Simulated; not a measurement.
# Si: a line through an energy map

One line of a two-coordinate grid on Si (Fd-3m, No. 227; 2 atoms in the cell): amplitude of mode 5 (513 cm⁻¹) is varied, at amplitude of mode 4 (513 cm⁻¹) = −0.060 Å.

Program: an electronic-structure code. Level of theory: DFT LDA, scalar-relativistic, plane waves, PAW. These are calculated values, not measurements.

2 further runs of the same task are left out: 1 that didn't finish, 1 set aside as unsound or not needed.

## (1) Starting point

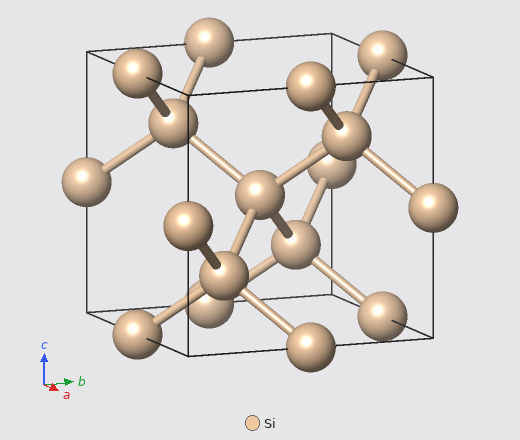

The starting structure, seen slightly off an axis (silicon light orange). The cell drawn here is the conventional one.

Coordinates:

```cif
data_structure
_symmetry_space_group_name_H-M 'Fd-3m:1'
_symmetry_Int_Tables_number 227
_cell_length_a 5.4019
_cell_length_b 5.4019
_cell_length_c 5.4019
_cell_angle_alpha 90.000
_cell_angle_beta 90.000
_cell_angle_gamma 90.000
_cell_volume 157.63
loop_
_atom_site_label
_atom_site_type_symbol
_atom_site_symmetry_multiplicity
_atom_site_Wyckoff_symbol
_atom_site_fract_x
_atom_site_fract_y
_atom_site_fract_z
_atom_site_occupancy
Si1 Si 8 a 0.50000 0.00000 0.50000 1
```

It is the result of an earlier relaxation at this level (volume 19.70 Å³/atom; gap on the mesh: 0.44 eV).

## (2) What is varied

The energy is mapped over two normal modes frozen in (zone-centre modes of the cell shown).

First coordinate, amplitude of mode 4 (513 cm⁻¹), largest displacement: 11 values from −0.060 Å. Second coordinate, amplitude of mode 5 (513 cm⁻¹), largest displacement: 11 values from −0.060 Å.

Nothing else is relaxed (the cell and all other modes fixed). Energies count from the relaxed high-symmetry cell. Points are written as (first, second).

The modes come from a phonon run on the reference cell, made beforehand.

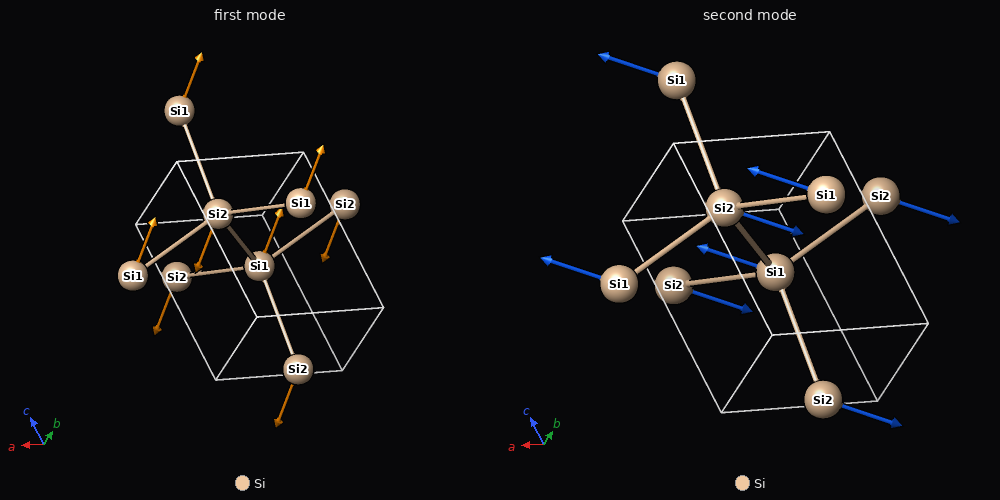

The reference structure; its two panels give the patterns of the first and the second mode as arrows.

Displacement patterns for an amplitude of 1 (Å):

```csv
atom,x1,y1,z1,x2,y2,z2
Si1,1.000,0.000,0.000,0.000,1.000,0.000
Si2,-1.000,0.000,0.000,0.000,-1.000,0.000
```

## (3) Grid point (−0.060 Å, −0.060 Å)

The input, input.yaml:

```yaml
crystal:
  lattice:
    - [0.0, 2.7009735863, 2.7009735863]
    - [2.7009735863, 0.0, 2.7009735863]
    - [2.7009735863, 2.7009735863, 0.0]
  atoms:
    - { symbol: Si, position: [0.5, 0.5, 0.4777857879] }
    - { symbol: Si, position: [0.75, 0.75, 0.7722142121] }
basis:
  ecutwfc: 420
kpoints:
  mp_grid: { grid: [12, 12, 12] }
hamiltonian:
  xc: lda
scf:
  occupations: { method: gaussian, width: 0.05 }
output:
  forces: true
  stress: true
  eigenvalues: true
```

On the command line:

```bash
$ dft run input.yaml --threads 1 --pin off --max-ram 2048MiB --backend cpu --events-out ev --progress --plain --runs-dir out
```

Standard output (excerpt; [...] marks lines left out):

```text
Warning: RAYON_NUM_THREADS=1 ignored (pool sized by the plan → 1); use --threads N
[...]
Pseudopotentials: kind: paw
Pseudopotential: Si, paw, valence charge 4, recommended cutoff 420 eV (normal), Si.paw
Functional definition: SPW92
[...]
Crystal: 2 atoms, lattice volume = 39.409 Å³
Basis set: ecut = 420 eV, 749 PW (Γ)
Bands: 8, of which v1, the nominal top of the filled ones, is band 4 counted from 1 (3 counted from 0)
Symmetry: 4 space group operations
Space group: C2/m (ITA 12), of the structure as read, at distance tolerance 3.4e-5 Å
k-points: 476 of 1728
[...]
SCF iter   1: F=—  HF=-1217.104595 eV  |F-HF|=—  |Δ(HF+E_count)|=         —  Δρ=4.21e-3  dr2=4.16e-3  ethr=1.77e-3  ⟨swp⟩=6.1  Hψ=34565  notcnv=0
[...]
SCF iter   6: F=-1217.103829 eV  HF=-1217.103829 eV  |F-HF|=6.28e-11  |Δ(HF+E_count)|=   1.53e-9  Δρ=7.93e-7  dr2=2.77e-10  ethr=7.29e-11  ⟨swp⟩=2.0  Hψ=13082  notcnv=0
[...]
SCF converged after 6 iterations
Free energy (F): -1217.103829 eV
[...]
E sigma→0 (E₀):  -1217.103744 eV
Entropy (-TS):   -0.000170 eV (-0.085 meV/atom)
Fermi energy:    6.572408 eV
[...]
--- Forces (eV/Å), atoms counted from 1 ---
  atom   1  Si     1.58330454     1.58330454    -0.54838638
  atom   2  Si    -1.58330454    -1.58330454     0.54838638
[...]
--- Stress (GPa, compression-positive) ---
        0.625975       1.281764      -5.144241
        1.281764       0.625975      -5.144241
       -5.144241      -5.144241       1.745941
  P = ⅓ Tr σ = 0.9993 GPa (9.993 kbar)
--- Band table (eV; the first three rows and the last of 476) ---
  k-point 0: bands = ["-5.8906", "5.4262", "6.2470", "7.0432", "8.2624", "8.6331", "9.2184", "9.5354"]
[...]
```

It took 7.4 s on 1 thread of Arm Neoverse V2, shared host; peak memory 0.48 GiB.

Energy on the map's scale: 193 meV.

## (4) Point (−0.060 Å, −0.048 Å)

Edit input.yaml of step 3 so:

```diff
@@ -6,4 +6,4 @@
   atoms:
-    - { symbol: Si, position: [0.5, 0.5, 0.4777857879] }
-    - { symbol: Si, position: [0.75, 0.75, 0.7722142121] }
+    - { symbol: Si, position: [0.5022214212, 0.4977785788, 0.4800072092] }
+    - { symbol: Si, position: [0.7477785788, 0.7522214212, 0.7699927908] }
 basis:
```

On the command line:

```bash
$ dft run input.yaml --threads 1 --pin off --max-ram 2048MiB --backend cpu --events-out ev --progress --plain --runs-dir out
```

Standard output (excerpt; [...] marks lines left out):

```text
Warning: RAYON_NUM_THREADS=1 ignored (pool sized by the plan → 1); use --threads N
[...]
[... 3 set-up lines as earlier in the session ...]
[...]
Crystal: 2 atoms, lattice volume = 39.409 Å³
Basis set: ecut = 420 eV, 749 PW (Γ)
Bands: 8, of which v1, the nominal top of the filled ones, is band 4 counted from 1 (3 counted from 0)
Symmetry: 2 space group operations
Space group: P-1 (ITA 2), of the structure as read, at distance tolerance 3.4e-5 Å
k-points: 868 of 1728
[...]
SCF iter   1: F=—  HF=-1217.138810 eV  |F-HF|=—  |Δ(HF+E_count)|=         —  Δρ=4.22e-3  dr2=4.15e-3  ethr=1.77e-3  ⟨swp⟩=6.1  Hψ=63091  notcnv=0
[...]
SCF iter   6: F=-1217.138066 eV  HF=-1217.138066 eV  |F-HF|=8.34e-11  |Δ(HF+E_count)|=   1.77e-9  Δρ=7.56e-7  dr2=2.83e-10  ethr=7.28e-11  ⟨swp⟩=2.1  Hψ=23989  notcnv=0
[...]
SCF converged after 6 iterations
Free energy (F): -1217.138066 eV
[...]
E sigma→0 (E₀):  -1217.137976 eV
Entropy (-TS):   -0.000178 eV (-0.089 meV/atom)
Fermi energy:    6.598715 eV
[...]
--- Forces (eV/Å), atoms counted from 1 ---
  atom   1  Si     1.57075566     1.27026371    -0.44129776
  atom   2  Si    -1.57075566    -1.27026371     0.44129776
[...]
--- Stress (GPa, compression-positive) ---
        0.299390       1.026543      -4.092108
        1.026543       0.704748      -5.138216
       -4.092108      -5.138216       1.409114
  P = ⅓ Tr σ = 0.8044 GPa (8.044 kbar)
--- Band table (eV; the first three rows and the last of 868) ---
  k-point 0: bands = ["-5.8850", "5.4968", "6.2427", "6.9629", "8.3089", "8.6538", "9.1747", "9.5426"]
[...]
```

Wall time 13 s (1 thread of Arm Neoverse V2, shared host); peak memory 0.61 GiB.

Energy on the map's scale: 158 meV.

## (5) Point (−0.060 Å, −0.036 Å)

Edit input.yaml of step 4 so:

```diff
@@ -6,4 +6,4 @@
   atoms:
-    - { symbol: Si, position: [0.5022214212, 0.4977785788, 0.4800072092] }
-    - { symbol: Si, position: [0.7477785788, 0.7522214212, 0.7699927908] }
+    - { symbol: Si, position: [0.5044428424, 0.4955571576, 0.4822286304] }
+    - { symbol: Si, position: [0.7455571576, 0.7544428424, 0.7677713696] }
 basis:
```

On the command line:

```bash
$ dft run input.yaml --threads 1 --pin off --max-ram 2048MiB --backend cpu --events-out ev --progress --plain --runs-dir out
```

Standard output (excerpt; [...] marks lines left out):

```text
Warning: RAYON_NUM_THREADS=1 ignored (pool sized by the plan → 1); use --threads N
[...]
[... 3 set-up lines as earlier in the session ...]
[...]
Crystal: 2 atoms, lattice volume = 39.409 Å³
Basis set: ecut = 420 eV, 749 PW (Γ)
Bands: 8, of which v1, the nominal top of the filled ones, is band 4 counted from 1 (3 counted from 0)
[... 2 set-up lines as earlier in the session ...]
k-points: 868 of 1728
[...]
SCF iter   1: F=—  HF=-1217.165695 eV  |F-HF|=—  |Δ(HF+E_count)|=         —  Δρ=4.21e-3  dr2=4.15e-3  ethr=1.77e-3  ⟨swp⟩=6.1  Hψ=63010  notcnv=0
[...]
SCF iter   6: F=-1217.164924 eV  HF=-1217.164924 eV  |F-HF|=1.13e-10  |Δ(HF+E_count)|=   1.46e-9  Δρ=8.12e-7  dr2=3.35e-10  ethr=7.50e-11  ⟨swp⟩=2.1  Hψ=23990  notcnv=0
[...]
SCF converged after 6 iterations
Free energy (F): -1217.164924 eV
[...]
E sigma→0 (E₀):  -1217.164819 eV
Entropy (-TS):   -0.000209 eV (-0.104 meV/atom)
Fermi energy:    6.594722 eV
[...]
--- Forces (eV/Å), atoms counted from 1 ---
  atom   1  Si     1.57087237     0.96746326    -0.32944256
  atom   2  Si    -1.57087237    -0.96746326     0.32944256
[...]
--- Stress (GPa, compression-positive) ---
        0.080676       0.763523      -3.018499
        0.763523       0.769788      -5.105917
       -3.018499      -5.105917       1.165429
  P = ⅓ Tr σ = 0.6720 GPa (6.720 kbar)
--- Band table (eV; the first three rows and the last of 868) ---
  k-point 0: bands = ["-5.8797", "5.5566", "6.2432", "6.8964", "8.3490", "8.6713", "9.1376", "9.5498"]
[...]
```

Run time: 14 s. Hardware: 1 thread of Arm Neoverse V2, shared host; peak memory 0.61 GiB.

That is 132 meV from the zero.

## (6) Point (−0.060 Å, −0.024 Å)

Edit input.yaml of step 5 so:

```diff
@@ -6,4 +6,4 @@
   atoms:
-    - { symbol: Si, position: [0.5044428424, 0.4955571576, 0.4822286304] }
-    - { symbol: Si, position: [0.7455571576, 0.7544428424, 0.7677713696] }
+    - { symbol: Si, position: [0.5066642636, 0.4933357364, 0.4844500516] }
+    - { symbol: Si, position: [0.7433357364, 0.7566642636, 0.7655499484] }
 basis:
```

On the command line:

```bash
$ dft run input.yaml --threads 1 --pin off --max-ram 2048MiB --backend cpu --events-out ev --progress --plain --runs-dir out
```

Standard output (excerpt; [...] marks lines left out):

```text
Warning: RAYON_NUM_THREADS=1 ignored (pool sized by the plan → 1); use --threads N
[...]
[... 3 set-up lines as earlier in the session ...]
[...]
Crystal: 2 atoms, lattice volume = 39.409 Å³
Basis set: ecut = 420 eV, 749 PW (Γ)
Bands: 8, of which v1, the nominal top of the filled ones, is band 4 counted from 1 (3 counted from 0)
[... 2 set-up lines as earlier in the session ...]
k-points: 868 of 1728
[...]
SCF iter   1: F=—  HF=-1217.185165 eV  |F-HF|=—  |Δ(HF+E_count)|=         —  Δρ=4.21e-3  dr2=4.15e-3  ethr=1.77e-3  ⟨swp⟩=6.1  Hψ=62921  notcnv=0
[...]
SCF iter   6: F=-1217.184383 eV  HF=-1217.184383 eV  |F-HF|=1.25e-10  |Δ(HF+E_count)|=   1.50e-9  Δρ=7.81e-7  dr2=3.24e-10  ethr=7.10e-11  ⟨swp⟩=2.0  Hψ=23707  notcnv=0
[...]
SCF converged after 6 iterations
Free energy (F): -1217.184383 eV
[...]
E sigma→0 (E₀):  -1217.184293 eV
Entropy (-TS):   -0.000180 eV (-0.090 meV/atom)
Fermi energy:    6.589171 eV
[...]
--- Forces (eV/Å), atoms counted from 1 ---
  atom   1  Si     1.57264585     0.65166084    -0.21794026
  atom   2  Si    -1.57264585    -0.65166084     0.21794026
[...]
--- Stress (GPa, compression-positive) ---
       -0.079131       0.508736      -1.989234
        0.508736       0.817919      -5.070212
       -1.989234      -5.070212       0.987434
  P = ⅓ Tr σ = 0.5754 GPa (5.754 kbar)
--- Band table (eV; the first three rows and the last of 868) ---
  k-point 0: bands = ["-5.8760", "5.6023", "6.2463", "6.8428", "8.3801", "8.6843", "9.1080", "9.5548"]
[...]
```

Wall time 14 s (1 thread of Arm Neoverse V2, shared host); peak memory 0.61 GiB.

That is 112 meV from the zero.

## (7) Grid point (−0.060 Å, −0.012 Å)

Edit input.yaml of step 6 so:

```diff
@@ -6,4 +6,4 @@
   atoms:
-    - { symbol: Si, position: [0.5066642636, 0.4933357364, 0.4844500516] }
-    - { symbol: Si, position: [0.7433357364, 0.7566642636, 0.7655499484] }
+    - { symbol: Si, position: [0.5088856848, 0.4911143152, 0.4866714728] }
+    - { symbol: Si, position: [0.7411143152, 0.7588856848, 0.7633285272] }
 basis:
```

On the command line:

```bash
$ dft run input.yaml --threads 1 --pin off --max-ram 2048MiB --backend cpu --events-out ev --progress --plain --runs-dir out
```

Standard output (excerpt; [...] marks lines left out):

```text
[...]
SCF converged after 6 iterations
Free energy (F): -1217.196136 eV
[...]
E sigma→0 (E₀):  -1217.196048 eV
Entropy (-TS):   -0.000176 eV (-0.088 meV/atom)
Fermi energy:    6.584061 eV
[...]
--- Forces (eV/Å), atoms counted from 1 ---
  atom   1  Si     1.57367689     0.32706601    -0.10865835
  atom   2  Si    -1.57367689    -0.32706601     0.10865835
[...]
--- Stress (GPa, compression-positive) ---
       -0.175685       0.254138      -0.991144
        0.254138       0.840000      -5.042370
       -0.991144      -5.042370       0.881455
  P = ⅓ Tr σ = 0.5153 GPa (5.153 kbar)
--- Band table (eV; the first three rows and the last of 868) ---
  k-point 0: bands = ["-5.8738", "5.6310", "6.2499", "6.8071", "8.4000", "8.6924", "9.0887", "9.5577"]
[...]
```

It took 13 s on 1 thread of Arm Neoverse V2, shared host; peak memory 0.61 GiB.

That is 100 meV from the zero.

## (8) Point (−0.060 Å, 0.000 Å)

Edit input.yaml of step 7 so:

```diff
@@ -6,4 +6,4 @@
   atoms:
-    - { symbol: Si, position: [0.5088856848, 0.4911143152, 0.4866714728] }
-    - { symbol: Si, position: [0.7411143152, 0.7588856848, 0.7633285272] }
+    - { symbol: Si, position: [0.511107106, 0.488892894, 0.488892894] }
+    - { symbol: Si, position: [0.738892894, 0.761107106, 0.761107106] }
 basis:
```

On the command line:

```bash
$ dft run input.yaml --threads 1 --pin off --max-ram 2048MiB --backend cpu --events-out ev --progress --plain --runs-dir out
```

Standard output (excerpt; [...] marks lines left out):

```text
[...]
SCF converged after 6 iterations
Free energy (F): -1217.200063 eV
[...]
E sigma→0 (E₀):  -1217.199977 eV
Entropy (-TS):   -0.000173 eV (-0.086 meV/atom)
Fermi energy:    6.581699 eV
[...]
--- Forces (eV/Å), atoms counted from 1 ---
  atom   1  Si     1.57414638    -0.00000000     0.00000000
  atom   2  Si    -1.57414638     0.00000000    -0.00000000
[...]
--- Stress (GPa, compression-positive) ---
       -0.206527       0.000000      -0.000000
       -0.000000       0.845951      -5.031855
       -0.000000      -5.031855       0.845951
  P = ⅓ Tr σ = 0.4951 GPa (4.951 kbar)
--- Band table (eV; the first three rows and the last of 280) ---
  k-point 0: bands = ["-5.8731", "5.6408", "6.2515", "6.7946", "8.4069", "8.6952", "9.0819", "9.5586"]
[...]
```

It took 4.4 s on 1 thread of Arm Neoverse V2, shared host; peak memory 0.42 GiB.

That is 96 meV from the zero.

## (9) What came out

| amplitude of mode 5 (513 cm⁻¹), largest displacement (Å) | step | energy (meV) | slope (meV per Å) | pressure (GPa) | largest force on an atom (eV/Å) |
| --- | --- | --- | --- | --- | --- |
| −0.060 | 3 | 193 | −3167 | 1.00 | 2.31 |
| −0.048 | 4 | 158 | −2541 | 0.80 | 2.07 |
| −0.036 | 5 | 132 | −1935 | 0.67 | 1.87 |
| −0.024 | 6 | 112 | −1303 | 0.57 | 1.72 |
| −0.012 | 7 | 100 | −654 | 0.52 | 1.61 |
| 0.000 | 8 | 96 | 0 | 0.49 | 1.57 |
| 0.012 | – | 100 | 654 | 0.52 | 1.61 |
| 0.024 | – | 112 | 1303 | 0.57 | 1.72 |
| 0.036 | – | 132 | 1935 | 0.67 | 1.87 |
| 0.048 | – | 158 | 2541 | 0.80 | 2.07 |
| 0.060 | – | 193 | 3167 | 1.00 | 2.31 |

Energies count from the relaxed high-symmetry cell. Rows without a step come from runs not printed here or follow by symmetry. Slopes come from the forces (and the stress, where the cell changes), not from differences of energies.

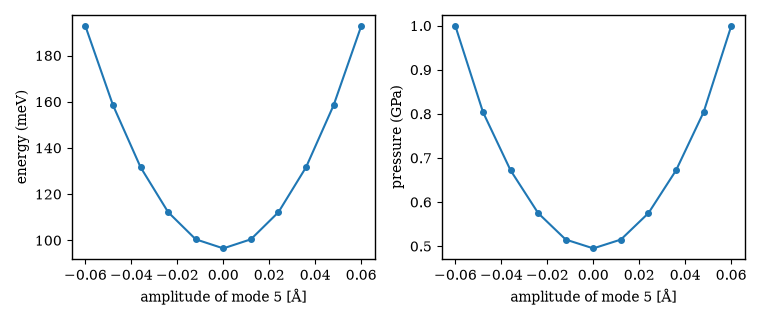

Energy and pressure along the line.

Along the line the energy is lowest at 0.000 Å, 96 meV from the zero. A fit to energies and slopes at the lowest point and its two neighbours puts the minimum at 0.0000 Å, with a curvature of about 55000 meV per Å². The highest point computed, at −0.060 Å, lies 96 meV above the lowest. This is one cut through a surface in two coordinates; the map's lowest point lies off it. With the other coordinates free, the energies away from the reference would be the same or lower. The gap on the mesh closes on part of the grid.

The gaps are Kohn-Sham values of a semilocal functional, not quasiparticle or optical gaps. Such gaps usually fall short of the measured ones.
